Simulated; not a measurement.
# GaH2+ (triplet): wave-function methods side by side at distance Ga1–H2 = 2.146 Å, cc-pVTZ, part 2 of 2

Gaussian basis; cc-pVTZ, core rule «outside noble gas», up to 14 orbitals frozen. The steps go on from the part before.

## 13. CASSCF and NEVPT2, 4 electrons in 6 orbitals

Input file in.yaml:

```yaml
crystal:
  periodic: [false, false, false]
  atoms:
    - {symbol: Ga, position_ang: [0.000000, -0.003117, -0.044515]}
    - {symbol: H, position_ang: [0.000000, 1.257003, 1.692555]}
    - {symbol: H, position_ang: [0.000000, -1.041369, 1.386711]}
basis:
  gaussian: {orbitals: cc-pVTZ}
total_charge: 1
magnetization: {spin_polarized: false, initial_magnetization: 2}
correlation: {method: sc_nevpt2, electrons: outside_noble_gas, active_space: {window: {electrons: 4, orbitals: 6}, shells: [{species: Ga, l: s, shell: 4}, {species: Ga, l: p, shell: 4}, {species: H, l: s, shell: 1}]}}
```

Started as:

```console
> dft run in.yaml --threads 1 --pin off --events-out ev --progress --plain --max-ram 2393MiB
```

Log:

```text
Functional definition: HF
  name "HF"
  cite "Fock, Z. Phys. 61, 126 (1930) doi:10.1007/BF01340294"
  parent pbe
  exchange = exact_x
  correlation = 0
835 factors; integrals over basis functions are off by at most 1.8e-7 eV
mean field evaluation 1: about -52355.6244 eV, gradient 6.0e0 eV
mean field evaluation 2: about -52355.6256 eV, gradient 6.0e0 eV
mean field evaluation 4: about -52356.1308 eV, gradient 9.7e-1 eV
mean field evaluation 8: about -52356.1606 eV, gradient 1.8e-1 eV
mean field evaluation 16: about -52356.1646 eV, gradient 2.4e-6 eV
mean field -52356.16462377 eV, -1924.0535616406 hartree, gradient 2.4e-6 eV, S^2 2.000000; 0 other end points of the search recorded, 0 dependent functions left out
reference -52356.16462377 eV, -1924.0535616406 hartree; 17, 15 occupied and 54, 56 virtual orbitals, 835 factors
state -52357.29172547 eV, -1924.0949818641 hartree
state -52357.29172547 eV, -1924.0949818641 hartree; corrected -52357.72836159 eV, -1924.1110279455 hartree
Total energy: -52357.72836159 eV, -1924.1110279455 hartree
Checks for a lower state left out: starts, orbital_swaps
```

It took 2.8 s on 1 thread of Intel Xeon Platinum 8259CL at 2.50GHz, shared host.

From the report: 125 determinants; active occupations 1.92, 1.00, 0.99, 0.04, 0.03, 0.02.

## 14. Full CI

Input file in.yaml:

```yaml
crystal:
  periodic: [false, false, false]
  atoms:
    - {symbol: Ga, position_ang: [0.000000, -0.003117, -0.044515]}
    - {symbol: H, position_ang: [0.000000, 1.257003, 1.692555]}
    - {symbol: H, position_ang: [0.000000, -1.041369, 1.386711]}
basis:
  gaussian: {orbitals: cc-pVTZ}
total_charge: 1
magnetization: {spin_polarized: false, initial_magnetization: 2}
correlation: {method: fci, electrons: outside_noble_gas}
```

Launched as before.

Log:

```text
Functional definition: HF
  name "HF"
  cite "Fock, Z. Phys. 61, 126 (1930) doi:10.1007/BF01340294"
  parent pbe
  exchange = exact_x
  correlation = 0
835 factors; integrals over basis functions are off by at most 1.8e-7 eV
mean field evaluation 1: about -52355.6244 eV, gradient 6.0e0 eV
mean field evaluation 2: about -52355.6256 eV, gradient 6.0e0 eV
mean field evaluation 4: about -52356.1308 eV, gradient 9.7e-1 eV
mean field evaluation 8: about -52356.1606 eV, gradient 1.8e-1 eV
mean field evaluation 16: about -52356.1646 eV, gradient 2.4e-6 eV
mean field -52356.16462377 eV, -1924.0535616406 hartree, gradient 2.4e-6 eV, S^2 2.000000; 0 other end points of the search recorded, 0 dependent functions left out
14 core orbitals not correlated: weight in the atoms' cores, before any rotation towards them, 1.000 or more for the frozen orbitals, at most 0.000 for the correlated occupied ones
reference -52356.16462377 eV, -1924.0535616406 hartree; 3, 1 occupied and 54, 56 virtual orbitals, 835 factors
state -52357.89831922 eV, -1924.1172737731 hartree
Total energy: -52357.89831922 eV, -1924.1172737731 hartree
```

Wall time 8 s (1 thread of Intel Xeon Platinum 8259CL at 2.50GHz, shared host); peak memory 0.28 GiB.

From the report: 1,292,040 determinants, symmetry A'.

## 15. Natural occupations

Natural occupations of the FCI state about the gap (report; correlated orbitals 1 to 10): 1.918, 0.999, 0.986, 0.032, 0.024, 0.020, 0.005, 0.004, 0.004, 0.002. The count of effectively unpaired electrons, Σ n²(2 − n)², is 2.03; a single determinant of this spin has 2.

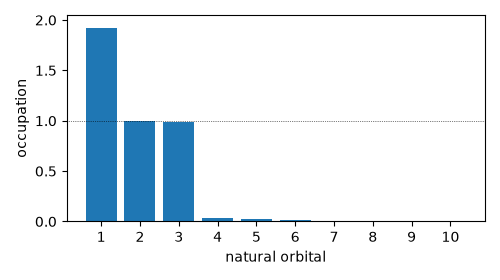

Natural occupations of the FCI state.

## 16. The ladder

The yardstick is full CI for this spin, exact in this basis with these frozen cores. Rows without a time come out of other runs: HF, MP2 and CCSD of CCSD(T), CCSDT of CCSDT(Q), CASSCF and MRCISD of the multireference runs. The times of RCCSD(T), UCCSD(T) include forces.

Differences are taken before rounding.

```tsv
method	energy from the lowest RHF (kJ/mol)	from FCI (kJ/mol)	time
RHF	0.0	+167.3	
UHF	-32.7	+134.6	
RMP2	-122.5	+44.8	
UMP2	-123.9	+43.4	
CISD	-163.3	+4.0	1.7 s
RCCSD	-163.2	+4.1	
UCCSD	-165.2	+2.1	
RCCSD(T)	-166.4	+0.9	5.5 s
UCCSD(T)	-167.4	-0.2	4.9 s
BCCD(T)	-166.4	+0.9	2.7 s
RCCSDT	-167.4	-0.1	
UCCSDT	-168.4	-1.1	
RCCSDT(Q)	-167.4	-0.1	16 s
UCCSDT(Q)	-168.4	-1.1	15 s
CASSCF pair	-66.7	+100.6	
NEVPT2 pair	-128.6	+38.7	2.9 s
MRCISD pair	-161.9	+5.4	
MRCISD+Q pair	-165.4	+1.9	3.1 s
CASSCF valence	-108.8	+58.5	
NEVPT2 valence	-150.9	+16.4	2.8 s
NEVPT4(SD) valence	-164.2	+3.1	3.5 s
MRCISD valence	-165.5	+1.8	
MRCISD+Q valence	-166.4	+0.9	3.6 s
FCI	-167.3	0	8 s
```

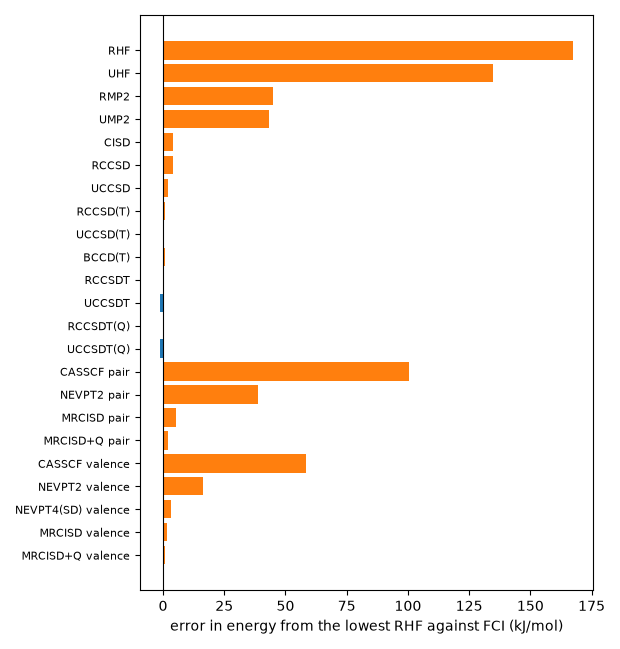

How far each level lands from FCI.

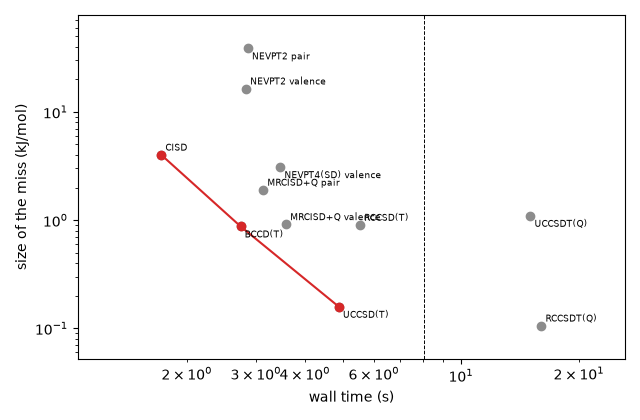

Miss against cost. Red marks the levels that no quicker level drawn beats (of those quicker than the yardstick), and the dashed line is the time of FCI. Times are from a shared host.

## 17. Summary of results

This closing draws on all 2 parts.

| quantity | value |
| --- | --- |
| FCI below the RHF energy | -1.7337 eV |
| RMP2 from FCI | +44.8 kJ/mol |
| UMP2 from FCI | +43.4 kJ/mol |
| RCCSD from FCI | +4.1 kJ/mol |
| RCCSD(T) from FCI | +0.9 kJ/mol |
| UCCSD(T) from FCI | -0.2 kJ/mol |
| RCCSDT(Q) from FCI | -0.1 kJ/mol |
| UCCSDT(Q) from FCI | -1.1 kJ/mol |
| NEVPT2 pair from FCI | +38.7 kJ/mol |
| MRCISD+Q pair from FCI | +1.9 kJ/mol |
| NEVPT2 valence from FCI | +16.4 kJ/mol |
| levels within 1 kcal/mol (43 meV) | CISD, RCCSD, UCCSD, RCCSD(T), UCCSD(T), BCCD(T), RCCSDT, UCCSDT, RCCSDT(Q), UCCSDT(Q), MRCISD+Q pair, NEVPT4(SD) valence, MRCISD valence, MRCISD+Q valence |
| T1 diagnostic | 0.049 |
| effectively unpaired electrons | 2.03 |

In words: RCCSD(T) misses by +0.9 kJ/mol, 0.5 % of the correlation energy. UCCSDT, UCCSDT(Q) fall below full CI: unrestricted runs freeze a spin-polarised core, another one than full CI's, and coupled cluster isn't variational. The occupations are near whole numbers, but T1 = 0.049 shows that the orbitals relax strongly. Of the multireference levels listed MRCISD+Q valence comes nearest in total energy (+0.9 kJ/mol), which doesn't show that its space is the better one. These misses are within one basis, not against nature; the frozen cores of restricted and unrestricted runs differ, which can shift their rows.

For cost: UCCSD(T) gets within 0.2 kJ/mol in 4.9 s, where FCI took 8 s; the quickest level in the cost chart, CISD, takes 1.7 s and misses by 4.0 kJ/mol.
